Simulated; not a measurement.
**V_O in CaO (Fm-3m), charge +1**

One charge state (+1) of a vacancy in CaO (Fm-3m), run in a cell of 54 host atoms with 1 O taken out.

Main program and level: unnamed code; plane-wave PAW DFT, r2SCAN; relaxation and single points of a defect supercell at fixed charge in a uniform background.

## 1. The starting structure

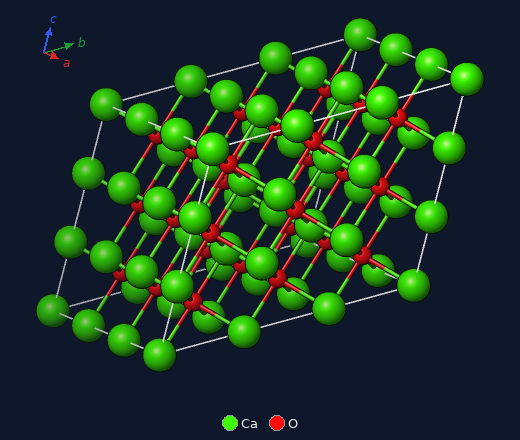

The starting structure, seen from a free direction (calcium green, oxygen red). Bonds to atoms that aren't drawn are left out. Some periodic images of atoms are drawn too.

The cell holds 53 atoms: 27 Ca and 26 O. Its edges and angles: a = 10.478 Å, b = 10.478 Å, c = 10.478 Å, α = 60.0°, β = 60.0°, γ = 60.0°. It derives from CaO (space group Fm-3m). Nearest the centre at fractional (0.500, 0.500, 0.500): Ca46 at 2.47 Å, Ca50 at 2.47 Å, Ca34 at 2.47 Å, Ca28 at 2.47 Å, Ca44 at 2.47 Å, Ca32 at 2.47 Å, O26 at 3.49 Å, O24 at 3.49 Å. The cell carries charge +1.

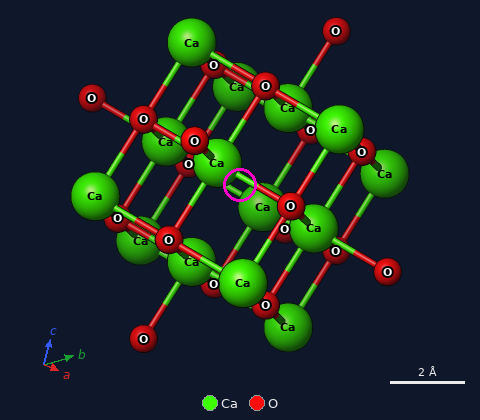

The atoms within 5 Å of the centre. A ring marks the centre wherever it is empty.

Structure file:

```xyz
53
Lattice="0.0000 7.4089 7.4089 7.4089 0.0000 7.4089 7.4089 7.4089 0.0000" Properties=species:S:1:pos:R:3 pbc="T T T"
Ca    0.0000    0.0000    0.0000
O     2.4696    2.4696    2.4696
Ca    2.4696    2.4696    0.0000
O     4.9392    4.9392    2.4696
Ca    4.9392    4.9392    0.0000
O     7.4089    7.4089    2.4696
Ca    2.4696    0.0000    2.4696
O     4.9392    2.4696    4.9392
Ca    4.9392    2.4696    2.4696
O     7.4089    4.9392    4.9392
Ca    7.4089    4.9392    2.4696
O     9.8785    7.4089    4.9392
Ca    4.9392    0.0000    4.9392
O     7.4089    2.4696    7.4089
Ca    7.4089    2.4696    4.9392
O     9.8785    4.9392    7.4089
Ca    9.8785    4.9392    4.9392
O    12.3481    7.4089    7.4089
Ca    0.0000    2.4696    2.4696
O     2.4696    4.9392    4.9392
Ca    2.4696    4.9392    2.4696
O     4.9392    7.4089    4.9392
Ca    4.9392    7.4089    2.4696
O     7.4089    9.8785    4.9392
Ca    2.4696    2.4696    4.9392
O     4.9392    4.9392    7.4089
Ca    4.9392    4.9392    4.9392
Ca    7.4089    7.4089    4.9392
O     9.8785    9.8785    7.4089
Ca    4.9392    2.4696    7.4089
O     7.4089    4.9392    9.8785
Ca    7.4089    4.9392    7.4089
O     9.8785    7.4089    9.8785
Ca    9.8785    7.4089    7.4089
O    12.3481    9.8785    9.8785
Ca    0.0000    4.9392    4.9392
O     2.4696    7.4089    7.4089
Ca    2.4696    7.4089    4.9392
O     4.9392    9.8785    7.4089
Ca    4.9392    9.8785    4.9392
O     7.4089   12.3481    7.4089
Ca    2.4696    4.9392    7.4089
O     4.9392    7.4089    9.8785
Ca    4.9392    7.4089    7.4089
O     7.4089    9.8785    9.8785
Ca    7.4089    9.8785    7.4089
O     9.8785   12.3481    9.8785
Ca    4.9392    4.9392    9.8785
O     7.4089    7.4089   12.3481
Ca    7.4089    7.4089    9.8785
O     9.8785    9.8785   12.3481
Ca    9.8785    9.8785    9.8785
O    12.3481   12.3481   12.3481
```

Screening for the image-charge correction: ε∞ = 3.85, ε0 = 16.67, computed on the host (DFPT, PBEsol, on the r2SCAN cell), and a cell off the functional's own equilibrium shifts the ionic part.

The relaxed host is scaled by +3.0 % along all axes; the dielectric constants are those of the unstrained host.

The cell's shortest repeat is 10.5 Å.

The run is spin-polarised, with the moment locked to 1 μB.

## 2. Relaxing the atoms, r2SCAN

Random displacements of about 0.05 Å break the site symmetry at the start, so that the relaxation can reach a distorted minimum if there is one. Forces are taken at one point at (¼, ¼, ¼). The cell holds 1 electron fewer than the neutral one, with a uniform background that keeps it neutral on the whole. The electron count is odd, so at least one spin is unpaired; this run locks the moment at 1 μB.

Input file qp1_M1.relax/input.yaml:

```yaml
crystal:
  lattice:
    - [0.0, 2.46962316, 2.46962316]
    - [2.46962316, 0.0, 2.46962316]
    - [2.46962316, 2.46962316, 0.0]
  atoms:
    - { symbol: Ca, position: [0.0, 0.0, 0.0] }
    - { symbol: O, position: [0.5, 0.5, 0.5] }
  supercell: [3, 3, 3]
  defects: [{ vacancy: 27 }]
total_charge: 1
basis:
  ecutwfc: 500
  xc_grid: 2
hamiltonian:
  xc: r2scan
  pseudopotentials: { kind: paw, paw: { folder: soft_1 } }
kpoints:
  mp_grid: { grid: [1, 1, 1], shift: [0.25, 0.25, 0.25] }
magnetization:
  spin_polarized: true
  initial_magnetization: 1
  spin_locking: { lock_magnetization: hard }
scf:
  occupations: { method: fixed }
  max_iter: 80
output:
  forces: true
  charged_corrections: { epsilon: 3.85, static_epsilon: 16.67 }
relax:
  f_tol: 0.02
  max_steps: 80
  random_displacement: { amplitude: 0.05, seed: 5934 }
checkpoint:
  write: "../qp1_M1.relax.run"
  compress: false
  write_wavefunctions: true
  write_every: 100000
```

Command:

```
dft run input.yaml --threads 4 --pin off --max-ram 15073MiB --backend cpu --events-out ev --progress --plain --runs-dir out
```

Numbers of over 12 decimals in the logs are rounded to 6 here.

Output:

```text
[... repeated set-up lines and file paths are left out, and long positions are rounded to six places ...]
Warning: This run holds its total moment fixed (magnetization.spin_locking.lock_magnetization: hard) and mixes its density by anderson or broyden (scf.mixing.algorithm, typed or taken by auto). [...]
Engine: dft, aarch64-unknown-linux-gnu
Pseudopotentials: kind: paw
Pseudopotential: Ca, paw, valence charge 10, recommended cutoff 500 eV (meta_gga), soft_1/Ca.paw
Pseudopotential: O, paw, valence charge 6, recommended cutoff 500 eV (meta_gga), soft_1/O.paw
Functional definition: r2SCAN
  parameter k0 = 0.174
  parameter k1 = 0.065
  parameter a1 = 4.9479
  exchange = r2scan_x(k0 = k0, k1 = k1, a1 = a1)
  correlation = r2scan_c
Crystal: 53 atoms, lattice volume = 813.366 Å³
Basis set: ecut = 500 eV, 20539 PW (Γ), exchange–correlation on 160×160×160 points (8 copies of the dense FFT grid, shifted against one another)
Bands: 266, of which v1, the nominal top of the filled ones, is band 213 counted from 1 (212 counted from 0)
Symmetry: 1 space group operations
k-points: 1
Non-local potential: Ca, projectors of the file, l = 0: 3, l = 1: 2, l = 2: 2
Non-local potential: O, projectors of the file, l = 0: 2, l = 1: 2, l = 2: 1
PAW form: soft (Blöchl's): semilocal exchange-correlation on the pseudo side does not see the compensation charge
PAW frozen core: Ca, regenerated for the run's functional (the file was generated under x = pbe(κ = 0.804, μ = 0.219515), c = pbe(β = 0.066725))
PAW frozen core: O, regenerated for the run's functional (the file was generated under x = pbe(κ = 0.804, μ = 0.219515), c = pbe(β = 0.066725))
PAW one-centre angular grid: Ca, 302 points (default); XC on 160 Gauss nodes
PAW one-centre angular grid: O, 302 points (default); XC on 160 Gauss nodes
Initial density: superposition of atomic densities (chi_scale 0.1, normalization cell, long waves kept (reshape's long-wave potential 0.34 eV rms))
Starting moments: Σ|m| = 1 μB on 53 of 53 sites
Initial wavefunctions: pseudopotential atomic-orbital guess
Functional: x = r2scan, c = r2scan; τ floored in thin density (d = 2e-4 eV/Å³)
SCF iter   1: F=—  HF=-64080.513866 eV  |F-HF|=—  |Δ(HF+E_count)|=         —  Δρ=4.58e-2 (↑4.54e-2 ↓4.58e-2)  dr2=6.15e1  dr2_τ=2.98e-1  dr2_m=3.82e-2  M=1.000 μB ∫|m|=1.063 μB  β_m=1.20  ethr=3.10e-3  ⟨swp⟩=9.0  Hψ=2788  notcnv=0  defer=98
preconditioner: auto → Resta (q_TF=auto, 2.449 Å⁻¹)  ε∞=2.9  [insulator: Δε(μ)=0.397 eV  Ē_g=17.986 eV  n_scr=180 (ndim 8)  ℏωp=25.1 eV  f_vac=0.000  ε∞_Penn≈2.9]
spin=Collinear: Resta preconditioning applied to the charge; magnetization (m = ρ↑ − ρ↓) channel mixes plain (no charge-response kernel on spin).
SCF iter   2: F=—  HF=-64073.038794 eV  |F-HF|=—  |Δ(HF+E_count)|=    7.48e0  Δρ=1.78e-2 (↑1.78e-2 ↓1.77e-2)  dr2=1.12e1  dr2_τ=2.62e-1  dr2_m=4.83e-3  M=1.000 μB ∫|m|=1.126 μB  β_m=1.20  ethr=3.10e-3  ⟨swp⟩=4.5  Hψ=773  notcnv=0  defer=101  κ⁻¹=1.0e0(r=1)
SCF iter   3: F=—  HF=-64072.549391 eV  |F-HF|=—  |Δ(HF+E_count)|=   4.89e-1  Δρ=1.18e-2 (↑1.17e-2 ↓1.18e-2)  dr2=5.21e0  dr2_τ=5.24e-2  dr2_m=1.57e-4  M=1.000 μB ∫|m|=1.081 μB  β_m=1.20  ethr=2.63e-3  ⟨swp⟩=2.0  Hψ=584  notcnv=0  defer=97  κ⁻¹=3.0e-2(r=2)
SCF iter   4: F=—  HF=-64073.739731 eV  |F-HF|=—  |Δ(HF+E_count)|=    1.19e0  Δρ=4.65e-3 (↑4.61e-3 ↓4.65e-3)  dr2=6.24e-1  dr2_τ=9.30e-3  dr2_m=4.71e-4  M=1.000 μB ∫|m|=1.043 μB  β_m=1.20  ethr=1.23e-3  ⟨swp⟩=2.5  Hψ=881  notcnv=0  defer=98  κ⁻¹=6.2e-3(r=3)
SCF iter   5: F=—  HF=-64073.951669 eV  |F-HF|=—  |Δ(HF+E_count)|=   2.12e-1  Δρ=2.83e-3 (↑2.83e-3 ↓2.82e-3)  dr2=1.48e-1  dr2_τ=4.08e-3  dr2_m=2.97e-5  M=1.000 μB ∫|m|=1.044 μB  β_m=1.20  ethr=1.47e-4  ⟨swp⟩=5.0  Hψ=880  notcnv=0  defer=101  κ⁻¹=6.5e-4(r=4)
SCF iter   6: F=—  HF=-64073.997651 eV  |F-HF|=—  |Δ(HF+E_count)|=   4.60e-2  Δρ=4.64e-4 (↑4.64e-4 ↓4.42e-4)  dr2=4.32e-3  dr2_τ=1.49e-4  dr2_m=1.08e-4  M=1.000 μB ∫|m|=1.045 μB  β_m=1.20  ethr=3.47e-5  ⟨swp⟩=4.0  Hψ=887  notcnv=0  defer=103  κ⁻¹=8.1e-5(r=5)
SCF iter   7: F=—  HF=-64074.000963 eV  |F-HF|=—  |Δ(HF+E_count)|=   3.31e-3  Δρ=2.79e-4 (↑2.76e-4 ↓2.79e-4)  dr2=1.08e-3  dr2_τ=6.61e-5  dr2_m=4.48e-6  M=1.000 μB ∫|m|=1.044 μB  β_m=1.20  ethr=1.02e-6  ⟨swp⟩=2.0  Hψ=862  notcnv=0  defer=103  κ⁻¹=1.1e-5(r=6)
SCF iter   8: F=—  HF=-64074.001971 eV  |F-HF|=—  |Δ(HF+E_count)|=   1.01e-3  Δρ=1.60e-4 (↑1.60e-4 ↓1.57e-4)  dr2=3.07e-4  dr2_τ=1.95e-5  dr2_m=4.20e-6  M=1.000 μB ∫|m|=1.043 μB  β_m=1.20  ethr=2.54e-7  ⟨swp⟩=2.5  Hψ=817  notcnv=0  defer=103  κ⁻¹=4.0e-6(r=7)
SCF iter   9: F=—  HF=-64074.002481 eV  |F-HF|=—  |Δ(HF+E_count)|=   5.10e-4  Δρ=3.47e-5 (↑3.40e-5 ↓3.47e-5)  dr2=2.08e-5  dr2_τ=6.05e-7  dr2_m=2.39e-7  M=1.000 μB ∫|m|=1.043 μB  β_m=1.20  ethr=7.21e-8  ⟨swp⟩=2.0  Hψ=870  notcnv=0  defer=103  κ⁻¹=4.6e-7(r=8)
SCF iter  10: F=—  HF=-64074.002472 eV  |F-HF|=—  |Δ(HF+E_count)|=   9.31e-6  Δρ=1.18e-5 (↑1.18e-5 ↓1.16e-5)  dr2=4.34e-6  dr2_τ=5.68e-8  dr2_m=4.63e-8  M=1.000 μB ∫|m|=1.044 μB  β_m=1.20  ethr=2.35e-9  ⟨swp⟩=4.0  Hψ=1393  notcnv=0  κ⁻¹=7.9e-7(r=8)
SCF iter  11: F=-64074.002475 eV  HF=-64074.002474 eV  |F-HF|=1.84e-7  |Δ(HF+E_count)|=   2.69e-6  Δρ=3.81e-6 (↑3.61e-6 ↓3.81e-6)  dr2=3.29e-7  dr2_τ=1.22e-8  dr2_m=4.38e-9  M=1.000 μB ∫|m|=1.044 μB  ethr=1.02e-9  ⟨swp⟩=3.0  Hψ=1311  notcnv=0
SCF 1 converged in 11 iterations: F = -64074.002475 eV  dr2 = 3.29e-7
  greatest PAW one-centre occupation: 0.995 electrons in one spin orbital (limit 2), on the Ca atom at site 45 (counted from 0), in its partial waves of l = 0
relax step   1: F+E_penalty+E_count = -64074.00247463 eV  Δ(F+E_penalty+E_count) = +0.000e0 eV  max|allowed force component| = 1.790e0 eV/Å  Δτ_max = 0.0000 Å  (11 SCF iters, dr2 threshold 1.00e-5 eV, accepted)
[... the SCF cycles and remarks between the steps are left out from here to the last step ...]
relax step   2: F+E_penalty+E_count = -64074.89328790 eV  Δ(F+E_penalty+E_count) = -8.908e-1 eV  max|allowed force component| = 7.811e-1 eV/Å  Δτ_max = 0.1907 Å  (7 SCF iters, dr2 threshold 1.00e-4 eV, accepted)
relax step   3: F+E_penalty+E_count = -64075.12161529 eV  Δ(F+E_penalty+E_count) = -2.283e-1 eV  max|allowed force component| = 1.886e-2 eV/Å  Δτ_max = 0.0693 Å  (7 SCF iters, dr2 threshold 3.81e-5 eV, accepted)
relax step   4: F+E_penalty+E_count = -64075.12161771 eV  Δ(F+E_penalty+E_count) = -2.421e-6 eV  max|allowed force component| = 2.012e-2 eV/Å  Δτ_max = 0.0000 Å  (5 SCF iters, accepted)
SCF iter   1: F=—  HF=-64075.118766 eV  |F-HF|=—  |Δ(HF+E_count)|=         —  Δρ=1.23e-4 (↑1.23e-4 ↓1.23e-4)  dr2=4.50e-4  dr2_τ=1.57e-3  dr2_m=4.13e-7  M=1.000 μB ∫|m|=1.037 μB  β_m=1.20  ethr=1.23e-6  ⟨swp⟩=5.5  Hψ=1360  notcnv=0  defer=101
SCF iter   2: F=—  HF=-64075.120570 eV  |F-HF|=—  |Δ(HF+E_count)|=   1.80e-3  Δρ=8.15e-5 (↑8.14e-5 ↓8.15e-5)  dr2=2.24e-4  dr2_τ=3.54e-6  dr2_m=5.31e-8  M=1.000 μB ∫|m|=1.037 μB  β_m=1.20  ethr=1.06e-7  ⟨swp⟩=2.0  Hψ=999  notcnv=0  defer=101  κ⁻¹=1.0e0(r=1)
SCF iter   3: F=—  HF=-64075.120509 eV  |F-HF|=—  |Δ(HF+E_count)|=   6.12e-5  Δρ=4.02e-5 (↑4.00e-5 ↓4.02e-5)  dr2=5.01e-5  dr2_τ=9.98e-7  dr2_m=4.12e-8  M=1.000 μB ∫|m|=1.037 μB  β_m=1.20  ethr=5.26e-8  ⟨swp⟩=2.0  Hψ=799  notcnv=0  defer=97  κ⁻¹=4.1e-2(r=2)
SCF iter   4: F=—  HF=-64075.121968 eV  |F-HF|=—  |Δ(HF+E_count)|=   1.46e-3  Δρ=1.61e-5 (↑1.60e-5 ↓1.61e-5)  dr2=5.64e-6  dr2_τ=1.49e-7  dr2_m=4.51e-9  M=1.000 μB ∫|m|=1.037 μB  β_m=1.20  ethr=1.18e-8  ⟨swp⟩=2.0  Hψ=807  notcnv=0  defer=97  κ⁻¹=9.2e-4(r=3)
SCF iter   5: F=—  HF=-64075.121968 eV  |F-HF|=—  |Δ(HF+E_count)|=   4.84e-7  Δρ=6.60e-6 (↑6.60e-6 ↓6.56e-6)  dr2=1.03e-6  dr2_τ=2.66e-8  dr2_m=5.82e-9  M=1.000 μB ∫|m|=1.037 μB  β_m=1.20  ethr=1.33e-9  ⟨swp⟩=2.0  Hψ=592  notcnv=0  defer=97  κ⁻¹=3.2e-4(r=4)
SCF iter   6: F=—  HF=-64075.121969 eV  |F-HF|=—  |Δ(HF+E_count)|=   6.03e-8  Δρ=2.59e-6 (↑2.47e-6 ↓2.59e-6)  dr2=9.45e-8  dr2_τ=3.96e-9  dr2_m=2.14e-9  M=1.000 μB ∫|m|=1.037 μB  β_m=1.20  ethr=2.35e-11  ⟨swp⟩=2.0  Hψ=1770  notcnv=0  κ⁻¹=4.6e-5(r=5)
SCF iter   7: F=-64075.121969 eV  HF=-64075.121969 eV  |F-HF|=1.58e-8  |Δ(HF+E_count)|=   2.18e-8  Δρ=1.65e-6 (↑1.65e-6 ↓1.64e-6)  dr2=3.33e-8  dr2_τ=1.71e-9  dr2_m=3.21e-10  M=1.000 μB ∫|m|=1.037 μB  ethr=2.22e-11  ⟨swp⟩=3.5  Hψ=1043  notcnv=0
SCF 5 converged in 7 iterations: F = -64075.121969 eV  dr2 = 3.33e-8
relax step   5: F+E_penalty+E_count = -64075.12196855 eV  Δ(F+E_penalty+E_count) = -3.508e-4 eV  max|allowed force component| = 3.517e-3 eV/Å  Δτ_max = 0.0033 Å  (7 SCF iters, accepted)
NSCF: frozen V_eff on 1 k-points
the band table was solved once a step of the walk had ended and its energy, with any forces and stress, was formed, with the checks that follow a solve (2418 applications of the Hamiltonian). They found nothing against the state; [...]
iter 1 solved again at ethr=7.87e-12 eV; its pass at ethr=3.10e-3 eV (dr2=3.34e-8 eV) is discarded
SCF iter   1: F=—  HF=-64075.121969 eV  |F-HF|=—  |Δ(HF+E_count)|=         —  Δρ=1.65e-6 (↑1.65e-6 ↓1.64e-6)  dr2=3.34e-8  dr2_τ=1.71e-9  dr2_m=3.17e-10  M=1.000 μB ∫|m|=1.037 μB  β_m=1.20  ethr=7.87e-12  ⟨swp⟩=1.0  Hψ=1476  notcnv=0
SCF iter   2: F=-64075.121969 eV  HF=-64075.121969 eV  |F-HF|=1.55e-8  |Δ(HF+E_count)|=   4.55e-9  Δρ=1.19e-6 (↑1.19e-6 ↓1.19e-6)  dr2=1.89e-8  dr2_τ=9.05e-10  dr2_m=1.12e-11  M=1.000 μB ∫|m|=1.037 μB  ethr=7.85e-12  ⟨swp⟩=3.0  Hψ=1025  notcnv=0
SCF 6 converged in 2 iterations: F = -64075.121969 eV  dr2 = 1.89e-8
NSCF: frozen V_eff on 1 k-points
the band table was solved once a step of the walk had ended and its energy, with any forces and stress, was formed, with the checks that follow a solve (1745 applications of the Hamiltonian). They found nothing against the state; [...]
SCF converged after 2 iterations
Stability not checked: this state was not tested for a lower state beside it, because the mixer in use, unlike msr1, does not test its closes by its own steps (another_mixer; see scf.mixing.algorithm and scf.lower_state_search)
Magnetization: 1.0000 μB (213.0000 up, 212.0000 down)
Absolute magnetization: 1.0398 μB (∫|ρ↑−ρ↓|, with the PAW one-centre terms)
Spin contamination: 0.0011 ħ² per cell (⟨S²⟩ above its minimum at these occupations)
Per-site moments (μB) at R_I (Å): [(0.000613844, 1.018568), (8.479433429198681e-5, 1.016172), (0.000584939, 1.016211), [... 50 left out ...]
Free energy (F): -64075.121969 eV
Harris-Foulkes:  -64075.121969 eV  (|F-HF|=1.55e-8)
Internal energy: -64075.121969 eV  (E = F + TS)
E sigma→0 (E₀):  -64075.121969 eV
Fermi energy:    8.216158 (↑ 8.216158, ↓ 6.350775) eV
--- Per-component energies (eV) ---
  E_band       = -3544.646539
  E_kinetic    = 11263.355469
  E_local      = -25610.752911  (includes V_loc(G=0)·N_el)
  E_nonlocal   = 3751.912595
  E_hartree    = 8584.692261
  E_xc         = -5302.272056
  E_vxc        = -7553.078882  (∫ρ·V_xc dr)
  E_paw        = -27790.824797  (= ΣΔE_a)
  E_vpaw       = -3033.810973  (= ΣTr[D̂ρ^β])
  E_aug_tail   = 0.006263  (compensation charges beyond the density's cutoff)
  E_vtau       = 468.337112  (kinetic-family band-sum trace: ∫τ·v_τ [+ j·A + Jᵃ·Aᵃ] dr)
  E_ewald      = -28964.450353
  E_core_change = -6.788439  (= ΣΔE_core)
  E_smearing   = -0.000000  (= −TS)
  E_closure    = 0.000000  (closes the sum)
  E_deformation_potential = 17.558561  (in the stress; not in F)
  Σ components = -64075.121969   (vs F -64075.121969, Δ=0.00e0)
--- Forces (eV/Å), atoms counted from 1 ---
  atom   1  Ca     0.00040048     0.00049444    -0.00057924
  atom   2  O      0.00022557     0.00007668     0.00033653
  [... 7 atoms left out ...]
  atom  10  O      0.00013196    -0.00035807    -0.00016191
  [... 1 atom left out ...]
  atom  12  O     -0.00016990     0.00028930     0.00036116
  [... 9 atoms left out ...]
  atom  22  O      0.00027110     0.00006498    -0.00018457
  [... 3 atoms left out ...]
  atom  26  O      0.00125826     0.00005980    -0.00057430
  [... 1 atom left out ...]
  atom  28  Ca    -0.00046150     0.00009037    -0.00093159
  [... 3 atoms left out ...]
  atom  32  Ca    -0.00342133     0.00071351     0.00283582
  [... 1 atom left out ...]
  atom  34  Ca    -0.00020116     0.00048315     0.00085769
  [... 9 atoms left out ...]
  atom  44  Ca    -0.00081985    -0.00372809     0.00055186
  [... 1 atom left out ...]
  atom  46  Ca     0.00175445     0.00091196     0.00016173
  [... 3 atoms left out ...]
  atom  50  Ca     0.00189447    -0.00283903    -0.00076353
  [... 3 atoms left out ...]
  max |Σ_I F_I| component: 1.62e-2 eV/Å
--- Charged-cell corrections in eV (Makov–Payne, q = +1.000 e, ε = 16.670) ---
  F (periodic)     = -64075.121969  (uncorrected; the corrections below are reported, never added to it)
  E_corr1          = +0.133638  (monopole, q²α_M/2εL)
  F Makov-Payne    = -64074.988330  (F + E_corr1; no measured alignment; for a localised charge, not one spread in a band: unchecked)
  no potential alignment in this run, which stands beside a crystal: run the host's input off dft write-host-input, and read the two finished runs by dft place-levels (neither reads a slab, a wire or a sheet, whose cell leaves a vacuum)
--- Band table (eV) ---
  k-point 0 ↑: bands = ["-33.0836", "-33.0706", "-33.0692", "-33.0691", [... 258 left out ...] "14.2134", "14.3051", "14.3112", "14.3113"]
  k-point 0 ↓: bands = ["-33.0584", "-33.0456", "-33.0440", "-33.0439", [... 258 left out ...] "14.2251", "14.3150", "14.3161", "14.3162"]
--- Relaxed structure (5 steps of the walk, 5 accepted, 0 SCFs on fresh bases) ---
  F+E_penalty+E_count = -64075.12196855 eV   max|allowed force component| = 3.517e-3 eV/Å
  atoms:
    - { symbol: Ca, position: [0.000101, -0.000557, -0.000871] }
    - { symbol: O, position: [0.166373, 0.165681, 0.165425] }
    [... 7 atoms left out ...]
    - { symbol: O, position: [0.168341, 0.499388, 0.499087] }
    [... 1 atom left out ...]
    - { symbol: O, position: [0.168273, 0.499413, 0.830951] }
    [... 9 atoms left out ...]
    - { symbol: O, position: [0.500072, 0.167650, 0.499085] }
    [... 3 atoms left out ...]
    - { symbol: O, position: [0.500073, 0.499358, 0.167359] }
    [... 1 atom left out ...]
    - { symbol: Ca, position: [0.323562, 0.322900, 0.675500] }
    [... 3 atoms left out ...]
    - { symbol: Ca, position: [0.323488, 0.675781, 0.322684] }
    [... 1 atom left out ...]
    - { symbol: Ca, position: [0.323716, 0.675960, 0.675691] }
    [... 9 atoms left out ...]
    - { symbol: Ca, position: [0.676472, 0.322843, 0.322676] }
    [... 1 atom left out ...]
    - { symbol: Ca, position: [0.676644, 0.323024, 0.675661] }
    [... 3 atoms left out ...]
    - { symbol: Ca, position: [0.676705, 0.675906, 0.322766] }
    [... 3 atoms left out ...]
```

It took 2.7 min on 4 threads of Arm Neoverse V2, shared host; peak memory 3.4 GiB; 10 min of CPU time.

(Part 1 of 2 ends here.)

[Logs are printed without paths, hosts, clocks, repeated set-up lines and the standing remarks that a program may print on its own settings, such as how far it seeks lower states.]

[Hosts, paths, dates, database ids (printed as entryN), source tags and the programs' standing remarks are cut or masked in the printed files.]

[A defect's name tells the site on which it was built; relaxed atoms can leave that site.]

[For some hosts the program warned that the k-mesh of the response run may be too coarse for force constants and the static dielectric constant; such warnings are not shown here.]
